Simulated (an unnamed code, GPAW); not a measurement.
# Optical response of a layer of Ga2SeS (model structure), part 2 of 2

A sheet has no bulk dielectric constant, so the results for Ga2SeS (model structure) are given per area. The structure is a model built here, which may or may not match a known phase. The cell is first relaxed with the unnamed code.

GPAW 26.7.0; DFT, LDA, plane-wave PAW (GPAW data sets), scalar-relativistic, RPA, optical limit.

So far: The structure; Relaxation.

### 3. Ground state

First the ground state: is it a metal or has it a gap?

This step: DFT, LDA, plane-wave PAW (GPAW data sets), scalar-relativistic, ground state (GPAW 26.7.0).

The cell differs from the one that the last finished run ended in (c 33.206 → 20.567 Å).

File gs.py:

```python
from ase import Atoms
from ase.dft.bandgap import bandgap
from gpaw import GPAW, PW, FermiDirac

atoms = Atoms(['Se', 'Ga', 'Ga', 'S'],
              cell=[[3.629593236629, -0.000000005679, 0.000000000000],
                    [1.814796623233, 3.143319945485, 0.000000000000],
                    [0.000000000000, 0.000000000000, 20.567396310000]],
              scaled_positions=[[1.000000000000, 0.000000000000, 0.612514997000],
                                [0.666666666667, 0.666666666667, 0.554324836600],
                                [0.666666666667, 0.666666666667, 0.437661226400],
                                [0.333333333333, 0.333333333333, 0.387485003000]],
              pbc=[True, True, False])
atoms.calc = GPAW(mode=PW(400), xc='LDA', kpts={'size': (7, 7, 1), 'gamma': True},
                  occupations=FermiDirac(0.05), maxiter=150, txt='gs.txt')
print('energy (eV)', atoms.get_potential_energy())
print('Fermi level (eV)', atoms.calc.get_fermi_level())
print('valence electrons', atoms.calc.get_number_of_electrons())
print('gap (eV)', bandgap(atoms.calc, output=None)[0])
print('direct gap (eV)', bandgap(atoms.calc, direct=True, output=None)[0])
atoms.calc.write('gs.gpw')
```

Started as:

```sh
OMP_NUM_THREADS=1 python gs.py
```

Numbers of over 12 decimals in the logs are rounded to 6 here.

Log:

```text
__  _  _
 | _ |_)|_||  |
 |__||  | ||/\| - 26.7.0

Versions:
  Python: 3.12.14
  ASE:    3.29.0
  Numpy:  2.5.5
  Scipy:  1.18.1
  Libxc:  7.0.0

Input parameters:
  mode=PW(ecut=400.0),
  kpts=MonkhorstPack(size=(7, 7, 1), gamma=True),
  maxiter=150,
  occupations=Occupations(name='fermi-dirac', width=0.05, fixmagmom=False),
  xc=XC(name='LDA')

Diagonalizing LCAO Hamiltonian
Converting LCAO to pw mode

           SeGa

             Ga

        S

Atoms  # Å, Bohr magnetons
|   | symbol |        x |         y |         z |    initial magnetic moments |
| 0 |     Se | 3.629593 | -0.000000 | 12.597839 | ( 0.0000,  0.0000,  0.0000) |
| 1 |     Ga | 3.629593 |  2.095547 | 11.401019 | ( 0.0000,  0.0000,  0.0000) |
| 2 |     Ga | 3.629593 |  2.095547 |  9.001552 | ( 0.0000,  0.0000,  0.0000) |
| 3 |      S | 1.814797 |  1.047773 |  7.969558 | ( 0.0000,  0.0000,  0.0000) |

Unit cell  # Å
| periodic |        x |         y |         z |   lengths |    angles |
|      yes | 3.629593 | -0.000000 |  0.000000 |  3.629593 | 90.000000 |
|      yes | 1.814797 |  3.143320 |  0.000000 |  3.629593 | 90.000000 |
|       no | 0.000000 |  0.000000 | 20.567396 | 20.567396 | 60.000000 |

Number of symmetries: 6
Symmetry operations  # r_c * U_cc + t_c -> r_c
|   | kind |            matrix            |
| 0 |  E   |  1, 0, 0,  0, 1, 0,  0, 0, 1 |
| 1 |  σ   |  1,-1, 0,  0,-1, 0,  0, 0, 1 |
| 2 |  σ   |  0, 1, 0,  1, 0, 0,  0, 0, 1 |
| 3 |  C3  |  0,-1, 0,  1,-1, 0,  0, 0, 1 |
| 4 |  C3  | -1, 1, 0, -1, 0, 0,  0, 0, 1 |
| 5 |  σ   | -1, 0, 0, -1, 1, 0,  0, 0, 1 |

BZ-sampling:
  Number of BZ points: 49
  Number of IBZ points: 8

  Monkhorst-Pack size: [7, 7, 1]
  Monkhorst-Pack shift: [0, 0, 0]

K-points  # in reciprocal-cell coordinates
|   |                                coordinates |     weight |
| 0 | (  0.00000000,   0.00000000,   0.00000000) | 0.02040816 |
| 1 | (  0.14285714,   0.14285714,   0.00000000) | 0.12244898 |
| 2 | (  0.28571429,   0.14285714,   0.00000000) | 0.12244898 |
| 3 | (  0.28571429,   0.28571429,   0.00000000) | 0.12244898 |
| 4 | (  0.42857143,  -0.28571429,   0.00000000) | 0.12244898 |
| 5 | (  0.42857143,  -0.14285714,   0.00000000) | 0.12244898 |
| 6 | (  0.42857143,   0.28571429,   0.00000000) | 0.24489796 |
| 7 | (  0.42857143,   0.42857143,   0.00000000) | 0.12244898 |

Plane wave coefficients: 4304
Cutoff: 400.0 eV

Spin-components: 1 (collinear spins)
Bands:           15
Projectors:      20
Spin-degeneracy: 2
Datatype:        complex128

Parallelization:
  kpt:    1
  domain: 1
  band:   1

Density:
  Valence electrons: 18.0
  Components: 1
  Grid points: [18 18 96]
  Charge: 0.0  # |e|

Potential:
  Grid points: [18 18 96]

species:
  Se:
    name:    Selenium
    id:
    Z:       34.0
    valence: 6
    core:    28
    charge:  0.0  # [|e|]
    compensation charges:
      type: gauss
      rc: 0.27  # [Å]
      lmax: 2
    cutoffs:
      filter: 1.77  # [Å]
      core: 2.67  # [Å]
    projectors
    | kind |    occ | energy [eV] | rcut [Å] |
    |   4s |  2.000 |     -17.472 |    0.847 |
    |   4p |  4.000 |      -6.656 |    1.005 |
    |    s |        |       9.739 |    0.847 |
    |    p |        |      20.555 |    1.005 |
    |    d |        |       0.000 |    0.847 |

    Using partial waves for Se as LCAO basis

  Ga:
    name:    Gallium
    id:
    Z:       31.0
    valence: 3
    core:    28
    charge:  0.0  # [|e|]
    compensation charges:
      type: gauss
      rc: 0.37  # [Å]
      lmax: 2
    cutoffs:
      filter: 2.06  # [Å]
      core: 4.17  # [Å]
    projectors
    | kind |    occ | energy [eV] | rcut [Å] |
    |   4s |  2.000 |      -9.167 |    1.164 |
    |   4p |  1.000 |      -2.734 |    1.164 |
    |    s |        |      18.045 |    1.164 |
    |    p |        |      24.478 |    1.164 |
    |    d |        |       0.000 |    1.164 |

    Using partial waves for Ga as LCAO basis

  S:
    name:    Sulfur
    id:
    Z:       16.0
    valence: 6
    core:    10
    charge:  0.0  # [|e|]
    compensation charges:
      type: gauss
      rc: 0.24  # [Å]
      lmax: 2
    cutoffs:
      filter: 1.77  # [Å]
      core: 1.66  # [Å]
    projectors
    | kind |    occ | energy [eV] | rcut [Å] |
    |   3s |  2.000 |     -17.278 |    0.974 |
    |   3p |  4.000 |      -7.106 |    0.979 |
    |    s |        |       9.933 |    0.974 |
    |    p |        |      20.105 |    0.979 |
    |    d |        |       0.000 |    0.900 |

    Using partial waves for S as LCAO basis

Reference energy: -182457.869790  # eV

eigensolver:
  PPCG
  Converge bands: occupied
  niter=2

density mixing:
  MSR1-Mixer
  Pratt-step length: 0.05
  Maximum mixing coefficient: 0.75
  Old densities: 10
  SVD Regularization: 0.005
  Good broyden scale: 1.0
  Trust region scale: 1.0
  Backstep threshold: 4.0
  History deletion threshold: 6.0
  Fourier metric: weight=20.0, sigma=0.015

occupation numbers:
  Fermi-Dirac:
    width: 0.0500  # eV

poisson solver:
  ecut: 3200.0  # eV

xc functional:
  name: None

convergence criteria:
- Maximum [total energy] change in last 3 cyles: 0.0005 eV / valence electron
- Maximum integral of absolute [dens]ity change: 0.0001 electrons / valence electron
- Maximum integral of absolute [eigenst]ate change: 4e-08 eV^2 / valence electron
maximum number of iterations: 150

SCF iterations
|iter     |      energy | eigst |  dens |
|iter:   1||  -18.510742 | -0.32 |       |
|iter:   2||  -18.471106 | -1.81 | -0.95 |
|iter:   3||  -18.287859 | -1.70 | -0.99 |
|iter:   4||  -18.242327 | -1.95 | -1.40 |
|iter:   5||  -18.213654 | -2.74 | -1.68 |
|iter:   6||  -18.205824 | -3.15 | -1.96 |
|iter:   7||  -18.202668 | -3.81 | -2.16 |
|iter:   8||  -18.202666c| -4.90 | -2.90 |
|iter:   9||  -18.202667c| -5.76 | -3.44 |
|iter:  10||  -18.202667c| -6.30 | -3.95 |
|iter:  11||  -18.202667c| -6.95 | -4.68c|
|iter:  12||  -18.202667c| -7.38 | -5.16c|
|iter:  13||  -18.202667c| -7.77c| -5.60c|

Converged in 13 steps
Energy contributions relative to reference atoms: (reference = -182457.869790)

Energy contributions:
  Kinetic:          49.722373
  Coulomb:         -44.558023
  Zero:              0.022677
  External:          0.000000
  Xc:              -23.389695
  Entropy:          -0.000000
  Spinorbit:         0.000000
  ----------------------------
  Free energy:     -18.202667
  Extrapolated:    -18.202667

dipole moment: (-18.168972, -10.489861, 0.020256)  # |e|*Ang

Fermi level: -1.246
Eigenvalues  # (at kpt = [0.000, 0.000, 0.000])
| band index |      eig [eV] | occ [0-2] |
|          0 |       -16.004 |     2.000 |
|          1 |       -15.764 |     2.000 |
|          2 |        -8.598 |     2.000 |
|          3 |        -5.802 |     2.000 |
|          4 |        -3.513 |     2.000 |
|          5 |        -3.513 |     2.000 |
|          6 |        -2.517 |     2.000 |
|          7 |        -2.517 |     2.000 |
|          8 |        -2.501 |     2.000 |
|          9 |        -0.135 |     0.000 |
|         10 |         1.077 |     0.000 |
|         11 |         2.698 |     0.000 |
|         12 |         2.698 |     0.000 |
|         13 |         3.290 |     0.000 |
|         14 |         3.404 |     0.000 |

Gap: 2.241 eV
Transition (v -> c):
  (s=0, k=1, n=8, [0.14, 0.14, 0.00]) -> (s=0, k=0, n=9, [0.00, 0.00, 0.00])
Direct/indirect transitions are different
Direct gap: 2.366 eV
Transition at: (s=0, k=0, n=8, [0.00, 0.00, 0.00])
vacuum-level: 3.824  # V

--- standard output ---
energy (eV) -18.202667
Fermi level (eV) -1.245850
valence electrons 18.0
gap (eV) 2.240791
direct gap (eV) 2.365926
```

Numbers from this step:

| Item | Value |
| --- | --- |
| energy | -18.20 eV |
| Fermi energy | -1.246 eV |
| gap on the k-mesh | 2.241 eV |
| direct gap on the mesh | 2.366 eV |
| electrons | 18 |

There is a gap, 2.24 eV on this mesh (points off the mesh can give less), so no carriers' term is needed.

### 4. Bands for the response

The response needs many more empty bands than the density does.

This step: DFT, LDA, plane-wave PAW (GPAW data sets), scalar-relativistic, bands at fixed density (GPAW 26.7.0).

File nscf.py:

```python
from ase.dft.bandgap import bandgap
from gpaw import GPAW, FermiDirac

calc = GPAW('gs.gpw').fixed_density(kpts={'size': (20, 20, 1), 'gamma': True}, nbands=58, convergence={'bands': 52},
                                    occupations=FermiDirac(0.001), txt='nscf.txt')
print('gap (eV)', bandgap(calc, output=None)[0])
print('direct gap (eV)', bandgap(calc, direct=True, output=None)[0])
print('top band over the Fermi level (eV)', min(calc.get_eigenvalues(kpt=k)[51] for k in range(len(calc.get_ibz_k_points()))) - calc.get_fermi_level())
calc.write('full.gpw', mode='all')
```

Started as:

```sh
OMP_NUM_THREADS=1 python nscf.py
```

Log:

```text
Diagonalizing LCAO Hamiltonian
Converting LCAO to pw mode
convergence criteria:
- Maximum integral of absolute [eigenst]ate change: 4e-08 eV^2 / valence electron
maximum number of iterations: 150

SCF iterations
|iter     |      energy | eigst |  dens |
|iter:   1||             | +3.62 |       |
|iter:   2||             | +2.27 |       |
|iter:   3||             | +1.27 |       |
|iter:   4||             | +0.05 |       |
|iter:   5||             | -0.99 |       |
|iter:   6||             | -1.84 |       |
|iter:   7||             | -2.62 |       |
|iter:   8||             | -3.37 |       |
|iter:   9||             | -4.08 |       |
|iter:  10||             | -4.80 |       |
|iter:  11||             | -5.47 |       |
|iter:  12||             | -6.14 |       |
|iter:  13||             | -6.69 |       |
|iter:  14||             | -7.22 |       |
|iter:  15||             | -7.56c|       |
SCF steps: 15
  __  _  _
 | _ |_)|_||  |
 |__||  | ||/\| - 26.7.0

Versions:
  Python: 3.12.14
  ASE:    3.29.0
  Numpy:  2.5.5
  Scipy:  1.18.1
  Libxc:  7.0.0

Input parameters:
  mode=PW(ecut=400.0),
  convergence={'bands': 52},
  gpts=array([18, 18, 96]),
  kpts=MonkhorstPack(size=(20, 20, 1), gamma=True),
  maxiter=150,
  nbands=58,
  occupations=Occupations(name='fermi-dirac', width=0.001, fixmagmom=False),
  parallel={},
  xc=XC(name='LDA')

--- standard output ---
gap (eV) 2.230035
direct gap (eV) 2.365926
top band over the Fermi level (eV) 17.741337
```

This step gave:

- gap on the k-mesh: 2.230 eV

### 5. Dielectric function, RPA

Local fields let the induced charge screen the field inside the cell, which as a rule lowers ε, most along directions where the density is uneven.

This step: DFT, LDA, plane-wave PAW (GPAW data sets), scalar-relativistic, RPA, optical limit (GPAW 26.7.0).

File df.py:

```python
from gpaw.response.df import DielectricFunction

df = DielectricFunction('full.gpw', frequencies={'type': 'nonlinear', 'domega0': 0.03, 'omega2': 8},
                        ecut=50,
                        eta=0.05,
                        nbands=52,
                        truncation='2D',
                        txt='df.txt')
for direction in ['x', 'z']:
    df.get_polarizability(xc='RPA', direction=direction, filename=f'df_{direction}.csv')
```

Started as:

```sh
OMP_NUM_THREADS=1 python df.py
```

Log:

```text
Using integrator: PointIntegrator
NonLinearFrequencyDescriptor(from 0.000 to 35.033 eV, 416 points)
Nonperiodic BCs:  [False False  True]
Using integrator: PointIntegrator
NonLinearFrequencyDescriptor(from 0.000 to 35.033 eV, 416 points)
Nonperiodic BCs:  [False False  True]

Calculating chi0 body with:
    Ground state adapter containing:
    Number of spins: 1
    Number of kpoints: 400
    Number of irreducible kpoints: 44
    Number of completely occupied states: 9
    Number of partially occupied states: 9

    Linear response parametrization:
    q_c: [0.0, 0.0, 0.0]
    Number of frequency points: 416
    Planewave cutoff: 50.0
    Number of bands: 52
    Number of planewaves: 179
    Broadening (eta): 0.05

Integrating chi0 body.

Symmetries of q_c:
    Direct symmetries (Uq -> q): 6
    Indirect symmetries (TUq -> q): 6
In total 12 allowed symmetries.

44 groups of equivalent kpoints. 89.0% reduction.

Integral kind: spectral function

Calculating chi0 optical extensions with:
    Ground state adapter containing:
    Number of spins: 1
    Number of kpoints: 400
    Number of irreducible kpoints: 44
    Number of completely occupied states: 9
    Number of partially occupied states: 9

    Linear response parametrization:
    Number of frequency points: 416
    Planewave cutoff: 50.0
    Number of bands: 52
    Number of planewaves: 179
    Broadening (eta): 0.05
Integrating chi0 head and wings.

Symmetries of q_c:
    Direct symmetries (Uq -> q): 6
    Indirect symmetries (TUq -> q): 6
In total 12 allowed symmetries.

44 groups of equivalent kpoints. 89.0% reduction.

Integral kind: spectral function wings
```

This step gave:

- static polarisability along x: 3.819 Å

Some rows of df_x.csv (energy; Re and Im without local fields; Re and Im with them):

```text
0.000000, 4.410887, -0.000000, 3.818644, -0.000000
0.460735, 4.451051, 0.008832, 3.852502, 0.007446
0.943989, 4.586623, 0.019681, 3.966876, 0.016615
1.451455, 4.862308, 0.036000, 4.200030, 0.030514
1.984998, 5.404950, 0.072571, 4.663417, 0.062676
2.546682, 6.608381, 0.476850, 5.695395, 0.449167
3.138794, 6.959091, 2.539950, 6.024312, 2.128443
3.763875, 8.882283, 4.743525, 7.541515, 4.096262
4.424758, 6.868494, 5.298017, 4.971419, 4.524826
5.124608, 0.097241, 13.607693, 2.066046, 9.757775
5.866977, -2.138294, 8.692893, -0.405794, 7.338709
6.655862, -3.604011, 3.220689, -3.375031, 3.305417
7.495775, -2.442945, 2.942234, -1.991512, 2.664924
8.391833, -2.329881, 1.809766, -2.087988, 1.667504
9.349861, -1.625571, 1.809526, -1.208430, 1.326869
10.376517, -1.706385, 1.314909, -1.121753, 1.191839
11.479449, -1.685629, 0.850834, -1.281711, 1.115891
12.667487, -1.325366, 0.414488, -1.220873, 0.580629
13.950874, -0.950462, 0.276738, -0.886851, 0.314915
```

The absorbance of the free sheet, E ∥ x has structure finer than the step of the table below, so its rows give means over 0.5 eV, whole bins alone (the curve runs from 0 to 15.0 eV). Peaks (eV: height): 4.11: 14.8, 4.93: 25.3, 6.02: 22.8, 6.99: 15.4, 7.67: 12.3.

Sum at mesh points, not converged in k; values under the direct gap are tails of Lorentzian lines. The absorbance of the free sheet, E ∥ x by photon energy; means over each step:

| photon energy (eV) | absorbance of the free sheet, E ∥ x (%) |
| --- | --- |
| 0.5 | 0.00284 |
| 1.0 | 0.0118 |
| 1.5 | 0.0319 |
| 2.0 | 0.0946 |
| 2.5 | 0.789 |
| 3.0 | 2.52 |
| 3.5 | 5.54 |
| 4.0 | 12.0 |
| 4.5 | 13.2 |
| 5.0 | 23.0 |
| 5.5 | 22.7 |
| 6.0 | 21.6 |
| 6.5 | 16.8 |
| 7.0 | 13.2 |
| 7.5 | 10.8 |
| 8.0 | 9.71 |
| 8.5 | 7.66 |
| 9.0 | 6.99 |
| 9.5 | 7.41 |
| 10.0 | 7.37 |
| 10.5 | 7.38 |
| 11.0 | 7.39 |
| 11.5 | 6.95 |
| 12.0 | 5.45 |
| 12.5 | 4.74 |
| 13.0 | 3.82 |
| 13.5 | 3.27 |
| 14.0 | 3.04 |
| 14.5 | 2.91 |

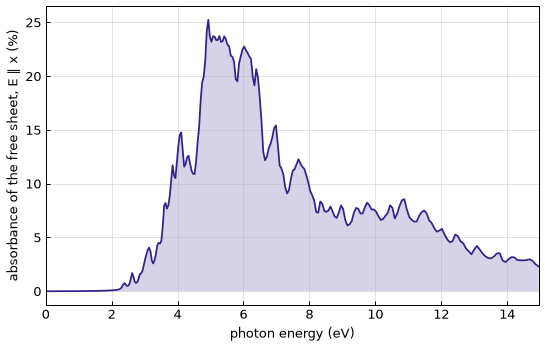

Absorbance of the free sheet, E ∥ x, plotted against photon energy.

The Im polarisability per area has structure finer than the step of the table below, so its rows give means over 1 eV, whole bins alone (the curve runs from 0 to 15.0 eV). Peaks (eV: height): E ∥ x 4.1: 6.70, 4.9: 11.1; E ∥ z 6.7: 0.164, 13.0: 0.468, 14.7: 0.576.

Sum at mesh points, not converged in k; values under the direct gap are tails of Lorentzian lines. The Im polarisability per area by photon energy; means over each step:

```csv
photon energy (eV),E ∥ x (Å),E ∥ z (Å)
1,0.0186,3.6e-4
2,0.132,0.00233
3,1.29,0.0212
4,4.78,0.0270
5,8.62,0.0327
6,7.25,0.0988
7,3.28,0.119
8,2.16,0.0633
9,1.36,0.102
10,1.26,0.200
11,1.13,0.292
12,0.789,0.321
13,0.488,0.370
14,0.358,0.492
```

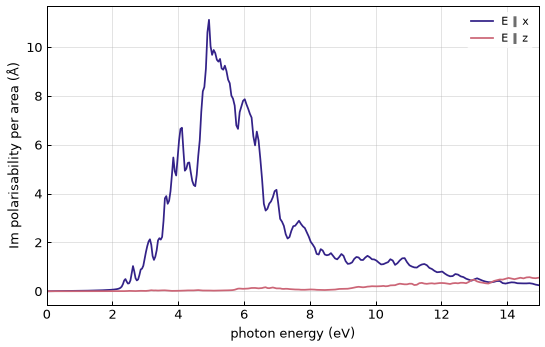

Im polarisability per area against photon energy.

### 6. What came out

| Property | Result |
| --- | --- |
| static polarisability along x | 3.82 Å |

In words: At this level (LDA, RPA) the Ga2SeS sheet has a static in-plane polarisability of 3.82 Å and absorbs 0.2 % of green light at normal incidence. On the mesh the gap is 2.23 eV and the least direct gap 2.37 eV, so on this mesh the band edges lie at different points. Excitons and phonon-assisted transitions are missing; LDA gaps are as a rule too small, which pulls the onset down and the polarisability up. GPAW gives the polarisability directly, with the Coulomb interaction cut off across the sheet. The mesh misses the corner K of the hexagonal zone, so gaps read from it can be too wide where band edges lie there. The sum runs over mesh points 0.10 Å⁻¹ apart with no interpolation, so peaks are partly noise of the mesh and static values carry its error. Besides steps told in other documents, this task had 1 step that the program refused or didn't finish; those not told in a step above aren't shown.

[Machine, clock and banner lines and Python warnings are left out of the logs.]

[Logs are printed without paths, hosts, clocks, repeated set-up lines and the standing remarks that a program may print on its own settings, such as how far it seeks lower states.]

[Hosts, paths, dates, database ids (printed as entryN), source tags and the programs' standing remarks are cut or masked in the printed files.]
